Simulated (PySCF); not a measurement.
**HCN (hydrogen cyanide): BHLYP/cc-pVTZ**

What is the vertical ionisation energy of HCN (hydrogen cyanide) at BHLYP/cc-pVTZ? The job is set up through a Python script.

Program for the calculation: PySCF 2.14.0.

3 further runs of the same task are left out: 3 set aside as unsound or not needed.

**Experimental background.**

From NIST CCCBDB, for the gas: vertical ionisation energy 13.61 eV; dipole moment 2.98 D.

The results are compared with them further down.

**1. The structure to begin with**

HCN has 3 atoms, charge 0, and is taken as a singlet. SMILES: `C#N`. The shape is that of a PBE0-D4/def2-TZVP optimisation.

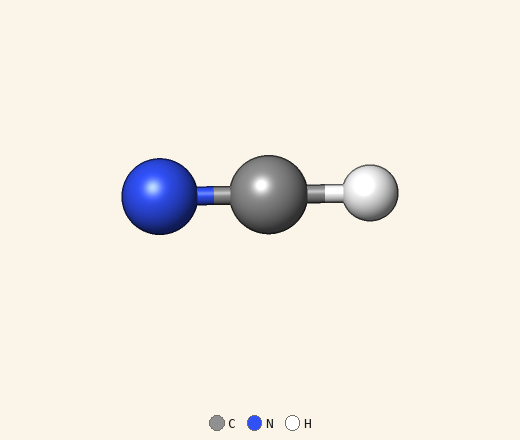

Viewed from a chosen angle; carbon grey, nitrogen blue, hydrogen white.

**2. A single-point energy at BHLYP/cc-pVTZ**

run.py

```python
from pyscf import gto, dft

mol = gto.Mole()
mol.atom = '''
C     -0.010582    -0.046109    -0.010582
N      0.476211     2.004999     0.482258
H     -0.465629    -1.958890    -0.471487
'''
mol.max_memory = 1860
mol.spin = 0
mol.verbose = 4
mol.unit = 'bohr'
mol.basis = 'cc-pvtz'
mol.build()

calc0 = dft.RKS(mol)
calc0.xc = 'bhandhlyp'
calc0.conv_tol = 1e-10
calc0.grids.level = 5
calc0.kernel()
if not calc0.converged:
    calc0 = calc0.newton().run(calc0.mo_coeff, calc0.mo_occ)

etot = calc0.e_tot
print('Final energy', etot)
```

Run with:

```console
$ OMP_NUM_THREADS=1 python run.py
```

Log:

```text
PySCF version 2.14.0

[INPUT] num. atoms = 3
[INPUT] num. electrons = 14
[INPUT] charge = 0
[INPUT] spin (= nelec alpha-beta = 2S) = 0
[INPUT] symmetry False subgroup None
[INPUT] Mole.unit = bohr
[INPUT] Symbol           X                Y                Z      unit          X                Y                Z       unit  Magmom
[INPUT]  1 C     -0.005599753246  -0.024399832018  -0.005599753246 AA   -0.010582000000  -0.046109000000  -0.010582000000 Bohr   0.0
[INPUT]  2 N      0.252000008789   1.060999778717   0.255199943384 AA    0.476211000000   2.004999000000   0.482258000000 Bohr   0.0
[INPUT]  3 H     -0.246400255543  -1.036599946699  -0.249500175645 AA   -0.465629000000  -1.958890000000  -0.471487000000 Bohr   0.0

nuclear repulsion = 24.0441761526551
number of shells = 24
number of NR pGTOs = 100
number of NR cGTOs = 74
basis = cc-pvtz
ecp = {}

******** <class 'pyscf.dft.rks.RKS'> ********
method = RKS
initial guess = minao
damping factor = 0
level_shift factor = 0
DIIS = <class 'pyscf.scf.diis.CDIIS'>
diis_start_cycle = 1
diis_space = 8
diis_damp = 0
SCF conv_tol = 1e-10
SCF conv_tol_grad = None
SCF max_cycles = 50
direct_scf = True
direct_scf_tol = 1e-13
XC library pyscf.dft.libxc version 7.0.0
    S. Lehtola, C. Steigemann, M. J.T. Oliveira, and M. A.L. Marques.,  SoftwareX 7, 1–5 (2018)
XC functionals = bhandhlyp
    Defined through Gaussian implementation.
radial grids:
    Treutler-Ahlrichs [JCP 102, 346 (1995); DOI:10.1063/1.469408] (M4) radial grids

becke partition: Becke, JCP 88, 2547 (1988); DOI:10.1063/1.454033
pruning grids: <function nwchem_prune>
grids dens level: 5
symmetrized grids: False
atomic radii adjust function: <function treutler_atomic_radii_adjust>
small_rho_cutoff = 0
Set gradient conv threshold to 1e-05
Initial guess from minao.
tot grids = 108632
init E= -93.4914440370436
  HOMO = -0.407681372940868  LUMO = -0.00231432222990192  gap/eV = 11.03060
cycle= 1 E= -93.3612242673209  delta_E= 0.13  |g|= 0.381  |ddm|= 1.25
  HOMO = -0.371468371120644  LUMO = 0.0366641615107497  gap/eV = 11.10585
cycle= 2 E= -93.3040333885836  delta_E= 0.0572  |g|= 0.673  |ddm|= 0.523
  HOMO = -0.422727335329619  LUMO = 0.0587252869946888  gap/eV = 13.10099
cycle= 3 E= -93.401714822403  delta_E= -0.0977  |g|= 0.0255  |ddm|= 0.317
  HOMO = -0.429091284041751  LUMO = 0.0590390431018222  gap/eV = 13.28270
cycle= 4 E= -93.4019133916457  delta_E= -0.000199  |g|= 0.00647  |ddm|= 0.031
  HOMO = -0.426727223086502  LUMO = 0.0607155035513898  gap/eV = 13.26399
cycle= 5 E= -93.4019249904478  delta_E= -1.16e-05  |g|= 0.00207  |ddm|= 0.00548
  HOMO = -0.427310362105369  LUMO = 0.0602196401816519  gap/eV = 13.26637
cycle= 6 E= -93.4019261211362  delta_E= -1.13e-06  |g|= 0.000491  |ddm|= 0.00186
  HOMO = -0.427299447560902  LUMO = 0.0602150892085159  gap/eV = 13.26595
cycle= 7 E= -93.401926177938  delta_E= -5.68e-08  |g|= 5.12e-05  |ddm|= 0.000388
  HOMO = -0.427301121107448  LUMO = 0.0602161248093753  gap/eV = 13.26602
cycle= 8 E= -93.4019261784801  delta_E= -5.42e-10  |g|= 1.38e-06  |ddm|= 2.64e-05
  HOMO = -0.427300877883897  LUMO = 0.0602161580907488  gap/eV = 13.26601
cycle= 9 E= -93.4019261784803  delta_E= -2.27e-13  |g|= 1.75e-07  |ddm|= 3.04e-06
  HOMO = -0.427300915966621  LUMO = 0.0602161179934262  gap/eV = 13.26601
Extra cycle  E= -93.4019261784806  delta_E= -2.56e-13  |g|= 1.26e-07  |ddm|= 2.54e-07
converged SCF energy = -93.4019261784806
Final energy -93.40192617848058
```

It took 5.7 s on 1 thread of Arm Neoverse V1, shared host; peak memory 0.34 GiB.

**3. The doublet cation, same level**

run.py

```python
from pyscf import gto, dft

system = gto.M(
    atom='''
C     -0.010582    -0.046109    -0.010582
N      0.476211     2.004999     0.482258
H     -0.465629    -1.958890    -0.471487
''',
    charge=1,
    max_memory=1860,
    basis='cc-pvtz',
    spin=1,
    unit='bohr',
    verbose=3,
)

myscf = dft.UKS(system, xc='bhandhlyp')
myscf.conv_tol = 1e-10
myscf.grids.level = 5
myscf.kernel()
if not myscf.converged:
    myscf = myscf.newton().run(myscf.mo_coeff, myscf.mo_occ)

e_final = myscf.e_tot
print('E(%s) = %.9f' % ('BHLYP', e_final))
```

Run with:

```console
$ OMP_NUM_THREADS=1 python run.py
```

Log:

```text
converged SCF energy = -92.9107876436746  <S^2> = 0.75214118  2S+1 = 2.00214
E(BHLYP) = -92.910787644
```

Wall time 11 s (1 thread of Arm Neoverse V1, shared host); peak memory 0.35 GiB.

**4. Results**

At BHLYP/cc-pVTZ:

| quantity | value |
| --- | --- |
| singlet HCN: total energy | -93.40193 Eh |
| singlet HCN: dipole moment | 3.10 D |
| singlet HCN: HOMO energy | -11.63 eV |
| singlet HCN: LUMO energy | 1.64 eV |
| singlet HCN: HOMO–LUMO gap | 13.27 eV |
| doublet cation: total energy | -92.91079 Eh |
| doublet cation: HOMO energy (highest over α and β) | -22.04 eV |
| doublet cation: LUMO energy (lowest over α and β) | -15.21 eV |
| doublet cation: ⟨S²⟩ | 0.752 |
| vertical ionisation energy (to the doublet cation) | 13.365 eV |

**Reading.** The vertical ionisation energy comes to 13.36 eV (308 kcal/mol). −ε(HOMO) before ionisation, 11.63 eV, is 1.74 eV below this ionisation energy. The measured vertical value is 13.61 eV (NIST CCCBDB): this level is 0.25 eV (1.8 %) too low. At BHLYP/cc-pVTZ: Experiment gives 2.98 D for the dipole moment (NIST CCCBDB), so the computed value is 0.12 D (4 %) too high.
